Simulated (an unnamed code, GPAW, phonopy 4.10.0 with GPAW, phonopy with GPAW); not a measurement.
# Li2O (Fm-3m): converging finite-displacement phonons

Wanted: convergence of finite-displacement phonons of Li2O (Fm-3m).

Calculated with the unnamed code; DFT PBE, scalar-relativistic, plane waves, PAW (first level).

The experiments to compare with:

“Metastable Cation-Disordered Niobium Tungsten Oxides as Li-ion Battery Anode Materials” (2023, arxiv:2306.08735) reports for Li2O, antifluorite, by Raman spectroscopy (reference compound, spectrum in the supplementary information): Raman mode (T2g) about 520 cm⁻¹ [reference compound quoted in passing for comparison; spectrum shown only in the …].

This is a report of a sequence of runs, with most program output left out.

## Step 1: The structure

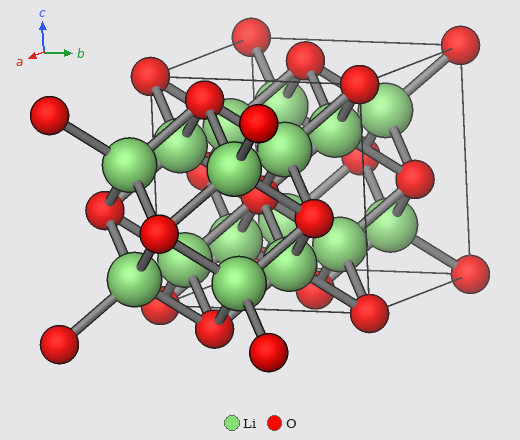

The starting structure, seen slightly off an axis (lithium green, oxygen red). 2×1×1 cells are drawn. This picture shows the conventional cell, with its axes. Some periodic images of atoms are drawn too.

## Step 2: A probe with smearing

A cheap run with smearing and empty bands tells whether the crystal has a gap, which sets the smearing width and the k meshes later on.

File input.yaml:

```yaml
crystal:
  lattice:
    - [-2.305, 0.0, 2.305]
    - [0.0, 2.305, 2.305]
    - [-2.305, 2.305, 0.0]
  atoms:
    - { symbol: Li, position: [0.75, 0.75, 0.75] }
    - { symbol: Li, position: [0.25, 0.25, 0.25] }
    - { symbol: O, position: [0.0, 0.0, 0.0] }
kpoints:
  mp_grid: { grid: [6, 6, 6] }
hamiltonian:
  xc: pbe
scf:
  occupations: { method: gaussian, width: 0.1 }
output:
  forces: true
  stress: true
  eigenvalues: true
```

The run is started by

```bash
dft run input.yaml --threads 2 --pin off --max-ram 5120MiB --backend cpu --events-out ev --progress --plain --runs-dir out
```

Elapsed: 0.5 s, on 2 threads of Arm Neoverse N1, shared host; peak memory 0.24 GiB; 0.82 s of CPU time.

Numbers from this step:

- pressure: 0.8502 GPa
- gap on the k-mesh: 5.004 eV
- volume per atom: 8.164 Å³

A gap of 5.0 eV opens on this mesh, so the crystal is taken as an insulator; the start stands at 0.85 GPa.

## Step 3: Relaxing the cell and atoms

Harmonic phonons need atoms free of forces, and the cell at zero pressure is wanted, so the reference level first brings cell and atoms to rest.

input.yaml, the sections that differ from step 2:

```yaml
kpoints:
  mp_grid: { grid: [8, 8, 8] }
scf:
  occupations: { method: gaussian, width: 0.02 }
output:
  forces: true
  stress: true
  eigenvalues: true
  write_density: true
  write_potential: true
  elf: true
  volumetric_format: npy
relax:
  adjacent_minimum: "off"
  f_tol: 0.005
  max_steps: 80
  cell: { stress_tol: 0.05 }
# crystal, hamiltonian: as in step 2
```

Wall time 3.9 s (2 threads); peak memory 0.27 GiB.

Relaxation path:

| step | energy less that of the first step (eV) | largest force component (eV/Å) | pressure (GPa) | volume (Å³) |
| --- | --- | --- | --- | --- |
| 1 | 0.0000 | 0.0000 | 0.85 | 24.49 |
| 2 | -0.0001 | 0.0000 | 0.56 | 24.57 |
| 3 | 0.0001 | 0.0000 | 0.01 | 24.73 |
| 4* | -0.0007 | 0.0000 | 0.06 | 24.73 |
| 5 | -0.0007 | 0.0000 | 0.00 | 24.75 |
| 6* | -0.0007 | 0.0000 | 0.00 | 24.75 |

Relaxation steps marked * repeat the geometry before them on a plane-wave basis chosen anew for their cell, so energy and pressure can jump there.

The run keeps the 48 symmetry operations that it works with, so distortions that break them were not tested.

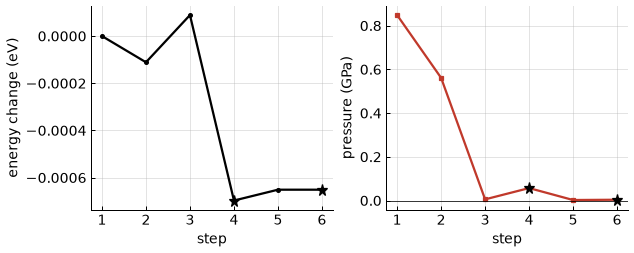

Energy and pressure along the relaxation. Stars mark steps on a basis chosen anew.

| conventional cell, symmetrised | before | after | change |
| --- | --- | --- | --- |
| a (Å) | 4.610 | 4.626 | +0.3 % |
| b (Å) | 4.610 | 4.626 | +0.3 % |
| c (Å) | 4.610 | 4.626 | +0.3 % |
| volume (Å³/atom) | 8.16 | 8.25 | +1.0 % |

Final coordinates:

```xyz
3
Lattice="-2.3130 0.0000 2.3130 0.0000 2.3130 2.3130 -2.3130 2.3130 0.0000" Properties=species:S:1:pos:R:3 pbc="T T T"
Li   -3.4695    3.4695    3.4695
Li   -1.1565    1.1565    1.1565
O     0.0000    0.0000    0.0000
```

Numbers from this step:

* pressure: 0.003755 GPa
* gap on the k-mesh: 4.984 eV
* volume per atom: 8.250 Å³

## Step 4: Tight relaxation

Linear response wants forces and stress near zero, so the relaxation is tightened. Mesh or smearing change with it, which can move the cell a little.

File input.yaml:

```yaml
crystal:
  lattice:
    - [-2.3130253921, 0.0, 2.3130253921]
    - [0.0, 2.3130253921, 2.3130253921]
    - [-2.3130253921, 2.3130253921, 0.0]
  atoms:
    - { symbol: Li, position: [0.75, 0.75, 0.75] }
    - { symbol: Li, position: [0.25, 0.25, 0.25] }
    - { symbol: O, position: [0.0, 0.0, 0.0] }
kpoints:
  mp_grid: { grid: [8, 8, 8] }
hamiltonian:
  xc: pbe
scf:
  occupations: { method: fixed }
output:
  forces: true
  stress: true
  eigenvalues: true
relax:
  adjacent_minimum: "off"
  f_tol: 0.001
  max_steps: 60
  cell: { stress_tol: 0.01 }
```

Run time: 1.3 s. Hardware: 2 threads; peak memory 0.26 GiB; 2.4 s of CPU time.

Little changed from the start: no atom moved by 0.005 Å and no cell edge by 0.1 %.

Numbers from this step:

```
pressure : 0.003774 GPa
```

The pressure is down to 0.004 GPa, small enough for phonons.

## Step 5: Reference phonons by linear response

Linear response needs no supercell and no finite shift, so it serves as the reference. The response to a field is asked too, for the Born charges and infrared strengths.

input.yaml, the sections that differ from step 4:

```yaml
output:
  eigenvalues: true
phonons:
  method: dfpt
  dielectric: true
  rigid_motions: translations
# crystal, kpoints, hamiltonian, scf: as in step 4
# relax: removed
```

It took 8.7 s on 2 threads; peak memory 0.36 GiB; 17 s of CPU time.

Worked out from the results:

* sum-rule residual before enforcement: 3.43e-4 eV/Å²
* miss of the charge sum rule: 5.39e-6 e
* highest optical zone-centre mode (no LO-TO term): 519.4 cm⁻¹
* lowest optical zone-centre mode: 422.2 cm⁻¹
* mean high-frequency dielectric constant: 2.916
* largest Born charge in size (third of the trace): 1.810 e
* mean static dielectric constant: 7.835
* highest mode moved by the LO-TO term: 692.1 cm⁻¹

No LO-TO term; unit eigenvectors of the mass-weighted matrix. The modes at Γ (shares of kinetic energy by element, %):

| mode | frequency (cm⁻¹) | symmetry | Li % | O % |
| --- | --- | --- | --- | --- |
| 1 | 0.0 | T1u | 46 | 54 |
| 2 | 0.0 | T1u | 46 | 54 |
| 3 | 0.0 | T1u | 46 | 54 |
| 4 | 422.2 | T1u | 54 | 46 |
| 5 | 422.2 | T1u | 54 | 46 |
| 6 | 422.2 | T1u | 54 | 46 |
| 7 | 519.4 | T2g | 100 | 0 |
| 8 | 519.4 | T2g | 100 | 0 |
| 9 | 519.4 | T2g | 100 | 0 |

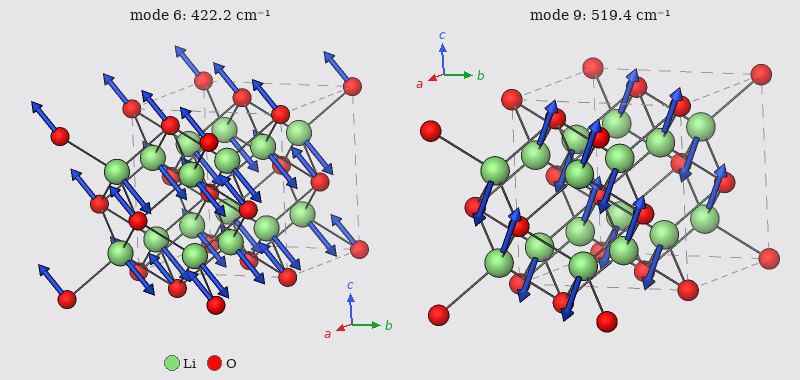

Displacement patterns of modes 6 and 9 at Γ; arrows are exaggerated. 2×1×1 conventional cells are drawn. Some periodic images of atoms are drawn too.

Transverse modes. Infrared lines, with heights relative to the strongest:

| position (cm⁻¹) | label | IR intensity ((D/Å)²/amu), degenerate modes summed, relative |
| --- | --- | --- |
| 422 | T1u | 100 |
| 519 | T2g | 0.0 |

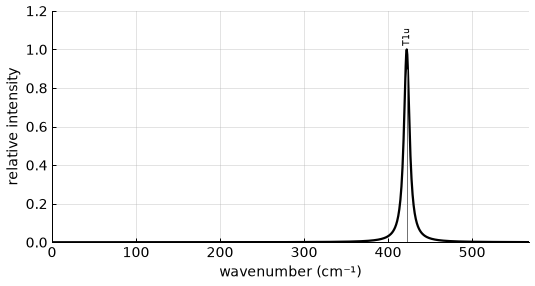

The infrared spectrum, broadened with Lorentzians of width 8 cm⁻¹; bars mark the lines.

The lowest optical mode at Γ lies at 422 cm⁻¹.

## Step 6: Displaced cells, basis dzp

At the zone centre all cells move alike, so single atoms of the unit cell are moved, by 0.02 Å along the few directions that symmetry leaves unlike. Atomic orbitals (dzp) on a grid make a smaller and less complete basis than plane waves.

This step: DFT PBE, scalar-relativistic, numerical atomic orbitals (dzp), GPAW PAW setups (GPAW 26.7.0).

File forces.py:

```python
import os
import numpy as np
from ase.io import read, write
from gpaw import GPAW, FermiDirac
from glob import glob
from ase.parallel import parprint, world

def calculator(label):
    return GPAW(mode='lcao', basis='dzp', h=0.14, xc='PBE', kpts={'size': (8, 8, 8), 'gamma': True},
                occupations=FermiDirac(0.01), convergence={'density': 1e-7}, maxiter=200, txt=label + '.txt')

forces = []
for name in sorted(glob('POSCAR-*')):
    atoms = read(name, format='vasp')
    atoms.calc = calculator(name.replace('POSCAR', 'disp'))
    forces.append(atoms.get_forces())
    parprint(name, 'energy', round(atoms.get_potential_energy(), 6), 'eV  largest force', round(float(abs(forces[-1]).max()), 5), 'eV/A', flush=True)
if world.rank == 0:
    np.save('forces.npy', np.array(forces))
```

File POSCAR:

```
Li O 
 1.0000000000000000
    -2.3130253921000001    0.0000000000000000    2.3130253921000001
     0.0000000000000000    2.3130253921000001    2.3130253921000001
    -2.3130253921000001    2.3130253921000001    0.0000000000000000
 Li  O  
   2   1
Direct
  0.7500000000000000  0.7500000000000000  0.7500000000000000
  0.2500000000000000  0.2500000000000000  0.2500000000000000
 -0.0000000000000000  0.0000000000000000 -0.0000000000000000
```

File displace.py:

```python
import phonopy
from phonopy.interface.calculator import read_crystal_structure, write_supercells_with_displacements

cell, info = read_crystal_structure('POSCAR', interface_mode='vasp')
ph = phonopy.Phonopy(cell, supercell_matrix=[1, 1, 1], primitive_matrix='P')
ph.generate_displacements(distance=0.02)
write_supercells_with_displacements('vasp', ph.supercell, ph.supercells_with_displacements)
ph.save('phonopy_disp.yaml')
print(len(ph.supercells_with_displacements), 'displaced supercells of', len(ph.supercell), 'atoms')
```

The run is started by

```bash
python displace.py
mpirun -n 2 gpaw python forces.py
```

The run was cut off at its time limit.

The time allotted to this level ran out, so this level gives no phonons.

## Step 7: Displaced cells, basis sz(dzp)

Each added shell lets the density follow the moving atom better, at a higher cost. Atomic orbitals (sz(dzp)) on a grid make a smaller and less complete basis than plane waves.

This step: DFT PBE, scalar-relativistic, numerical atomic orbitals (sz(dzp)), GPAW PAW setups (GPAW 26.7.0).

Edit forces.py of step 6 so:

```diff
@@ -8,3 +8,3 @@
 def calculator(label):
-    return GPAW(mode='lcao', basis='dzp', h=0.14, xc='PBE', kpts={'size': (8, 8, 8), 'gamma': True},
+    return GPAW(mode='lcao', basis='sz(dzp)', h=0.14, xc='PBE', kpts={'size': (8, 8, 8), 'gamma': True},
                 occupations=FermiDirac(0.01), convergence={'density': 1e-7}, maxiter=200, txt=label + '.txt')
```

POSCAR is that of step 6.

displace.py is that of step 6.

The largest force components lie between 0.064 and 0.097 eV/Å. The forces don't sum to zero: up to 0.020 eV/Å is left over, a ripple of the grid that the frequencies inherit.

## Step 8: From forces to phonons, basis sz(dzp)

Forces over shifts give the constants, symmetry fills in the rest, and the drift of the forces is removed so that the acoustic modes vanish at Γ.

File phonons.py:

```python
import numpy as np
import phonopy

ph = phonopy.load('phonopy_disp.yaml', produce_fc=False, is_nac=False)
f = np.load('forces.npy')
ph.forces = f - f.mean(axis=1, keepdims=True)
ph.produce_force_constants()
ph.symmetrize_force_constants()
ph.run_qpoints([[0, 0, 0]])
print('THz', np.round(ph.qpoints.frequencies[0], 3))
ph.set_irreps([0, 0, 0], degeneracy_tolerance=0.05)
ph.show_irreps()
```

The run is started by

```bash
python phonons.py
```

Worked out from the results:

```yaml
highest_optical_zone_centre_mode_no_lo_to_term: 647.3 cm⁻¹
lowest_optical_zone_centre_mode: 439.9 cm⁻¹
```

No LO-TO term; unit eigenvectors of the mass-weighted matrix. Modes at Γ, with each element's share of the kinetic energy:

| mode | frequency (cm⁻¹) | symmetry | Li % | O % |
| --- | --- | --- | --- | --- |
| 1 | 0.0 | T1u | 46 | 54 |
| 2 | 0.0 | T1u | 46 | 54 |
| 3 | 0.0 | T1u | 46 | 54 |
| 4 | 439.9 | T1u | 54 | 46 |
| 5 | 439.9 | T1u | 54 | 46 |
| 6 | 439.9 | T1u | 54 | 46 |
| 7 | 647.3 | T2g | 100 | 0 |
| 8 | 647.3 | T2g | 100 | 0 |
| 9 | 647.3 | T2g | 100 | 0 |

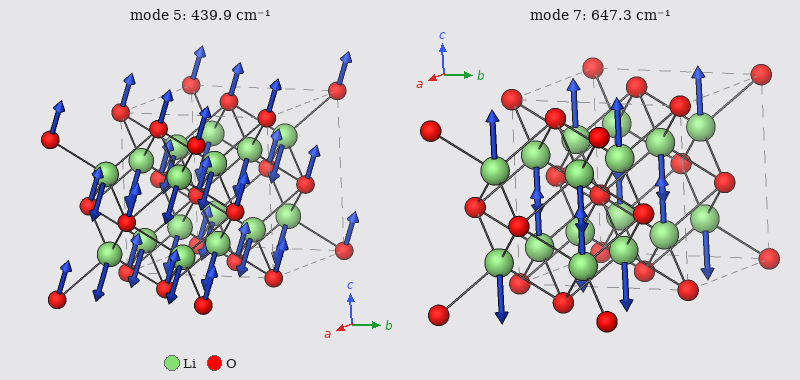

Displacement patterns of modes 5 and 7 at Γ; arrows are exaggerated. 2×1×1 conventional cells are drawn. Some periodic images of atoms are drawn too.

The highest optical mode goes from 519 cm⁻¹ in the first run to 647 cm⁻¹ in the same cell.

## Step 9: The two compared: unnamed-code PBE and GPAW PBE sz(dzp)

Both runs label their modes, so like is set beside like.

Numbers from this step:

| Property | Result |
| --- | --- |
| root-mean-square difference | 91.3 cm⁻¹ |
| largest difference | 127.9 cm⁻¹ |

Optical modes, paired by symmetry label. Frequencies side by side, by row:

| q (reciprocal lattice) | mode | unnamed-code PBE (cm⁻¹) | GPAW PBE sz(dzp) (cm⁻¹) |
| --- | --- | --- | --- |
| 0 0 0 | 4 | 422.2 | 439.9 |
| 0 0 0 | 5 | 422.2 | 439.9 |
| 0 0 0 | 6 | 422.2 | 439.9 |
| 0 0 0 | 7 | 519.4 | 647.3 |
| 0 0 0 | 8 | 519.4 | 647.3 |
| 0 0 0 | 9 | 519.4 | 647.3 |

The largest difference on the solved modes is 127.9 cm⁻¹, 25 % of the first level's highest frequency, on a mode that goes from 519 to 647 cm⁻¹.

## Step 10: Forces on displaced atoms, basis szp(dzp)

Atomic orbitals (szp(dzp)) on a grid make a smaller and less complete basis than plane waves.

This step: DFT PBE, scalar-relativistic, numerical atomic orbitals (szp(dzp)), GPAW PAW setups (GPAW 26.7.0).

Edit forces.py of step 7 so:

```diff
@@ -8,3 +8,3 @@
 def calculator(label):
-    return GPAW(mode='lcao', basis='sz(dzp)', h=0.14, xc='PBE', kpts={'size': (8, 8, 8), 'gamma': True},
+    return GPAW(mode='lcao', basis='szp(dzp)', h=0.14, xc='PBE', kpts={'size': (8, 8, 8), 'gamma': True},
                 occupations=FermiDirac(0.01), convergence={'density': 1e-7}, maxiter=200, txt=label + '.txt')
```

POSCAR is that of step 7.

displace.py is that of step 7.

The run is started by

```bash
python displace.py
mpirun -n 2 gpaw python forces.py
```

The run was cut off at its time limit.

The time allotted to this level ran out, so this level gives no phonons.

## Step 11: Forces on displaced atoms, basis dz(dzp)

Atomic orbitals (dz(dzp)) on a grid make a smaller and less complete basis than plane waves.

This step: DFT PBE, scalar-relativistic, numerical atomic orbitals (dz(dzp)), GPAW PAW setups (GPAW 26.7.0).

Edit forces.py of step 10 so:

```diff
@@ -8,3 +8,3 @@
 def calculator(label):
-    return GPAW(mode='lcao', basis='szp(dzp)', h=0.14, xc='PBE', kpts={'size': (8, 8, 8), 'gamma': True},
+    return GPAW(mode='lcao', basis='dz(dzp)', h=0.14, xc='PBE', kpts={'size': (8, 8, 8), 'gamma': True},
                 occupations=FermiDirac(0.01), convergence={'density': 1e-7}, maxiter=200, txt=label + '.txt')
```

POSCAR is that of step 10.

displace.py is that of step 10.

The largest force components lie between 0.071 and 0.089 eV/Å. The forces don't sum to zero: up to 0.018 eV/Å is left over, a ripple of the grid that the frequencies inherit.

## Step 12: From forces to phonons, basis dz(dzp)

phonons.py is that of step 8.

The run is started by

```bash
python phonons.py
```

The highest optical mode goes from 519 cm⁻¹ in the first run to 609 cm⁻¹ in the same cell.

## Step 13: Side by side: unnamed-code PBE and GPAW PBE dz(dzp)

Numbers from this step:

```yaml
root_mean_square_difference: 68.67 cm⁻¹
largest_difference: 89.7 cm⁻¹
```

Optical modes, paired by symmetry label. Frequencies side by side, by row:

| q (reciprocal lattice) | mode | unnamed-code PBE (cm⁻¹) | GPAW PBE dz(dzp) (cm⁻¹) |
| --- | --- | --- | --- |
| 0 0 0 | 4 | 422.2 | 459.4 |
| 0 0 0 | 5 | 422.2 | 459.4 |
| 0 0 0 | 6 | 422.2 | 459.4 |
| 0 0 0 | 7 | 519.4 | 609.1 |
| 0 0 0 | 8 | 519.4 | 609.1 |
| 0 0 0 | 9 | 519.4 | 609.1 |

The largest difference on the solved modes is 89.7 cm⁻¹, 17 % of the first level's highest frequency, on a mode that goes from 519 to 609 cm⁻¹.

## Step 14: All levels side by side

Results are set side by side.

Optical modes at the zone centre, no LO-TO term. Levels:

| level | volume (Å³/atom) | highest (cm⁻¹) | median (cm⁻¹) | lowest optical (cm⁻¹) | imaginary modes | CPU time (s) |
| --- | --- | --- | --- | --- | --- | --- |
| unnamed-code PBE | 8.25 | 519.4 | 470.8 | 422.2 | 0 | 16.7 |
| GPAW PBE sz(dzp) | 8.25 | 647.3 | 543.6 | 439.9 | 0 | – |
| GPAW PBE dz(dzp) | 8.25 | 609.1 | 534.3 | 459.4 | 0 | – |

The highest mode spans 519.4 to 647.3 cm⁻¹ over the rows.

## Step 15: Outcome

- space group after relaxation: Fm-3m
- volume per atom: 8.25 Å³
- gap on the k-mesh: 4.98 eV
- highest and lowest optical mode, unnamed-code PBE: 519 and 422 cm⁻¹
- highest and lowest optical mode, GPAW PBE sz(dzp): 647 and 440 cm⁻¹
- highest and lowest optical mode, GPAW PBE dz(dzp): 609 and 459 cm⁻¹
- highest optical zone-centre mode (no LO-TO term) (first level): 519.4 cm⁻¹

In words: No other member holds the modes within 5 cm⁻¹ of GPAW PBE sz(dzp); the nearest moves one by 38.2 cm⁻¹, so the series doesn't show convergence. Against the linear-response reference GPAW PBE sz(dzp) misses by 18 % of its highest frequency (root mean square), an offset that the series doesn't resolve (program, basis, potentials). With unnamed-code PBE the optical modes of Li2O at the zone centre run from 422 to 519 cm⁻¹, so it is stable at Γ. Without the LO-TO term the highest polar mode is the transverse one. No row of the table has an imaginary mode at the zone centre; other wavevectors were not solved. All members share one cell. These are harmonic frequencies at zero temperature: anharmonic shifts and linewidths and thermal expansion are left out.

Calculation against experiment:

| quantity | measured | PBE |
| --- | --- | --- |
| Raman mode, T2g (cm⁻¹) | 520 | 519 (-0.1 %) |

Measured values from arxiv:2306.08735 (2023).

Verdict: The Raman mode is off by -0.1 %: good agreement. The grades are ours: good and fair within 3 and 7 % for the Raman mode. For Raman mode the calculation has a static lattice, without zero-point motion or thermal expansion.

[Host names and launcher messages were left out of these logs when they were recorded.]

[Logs are printed without paths, hosts, clocks, repeated set-up lines and the standing remarks that a program may print on its own settings, such as how far it seeks lower states.]

[Hosts, paths, dates, database ids (printed as entryN), source tags and the programs' standing remarks are cut or masked in the printed files.]
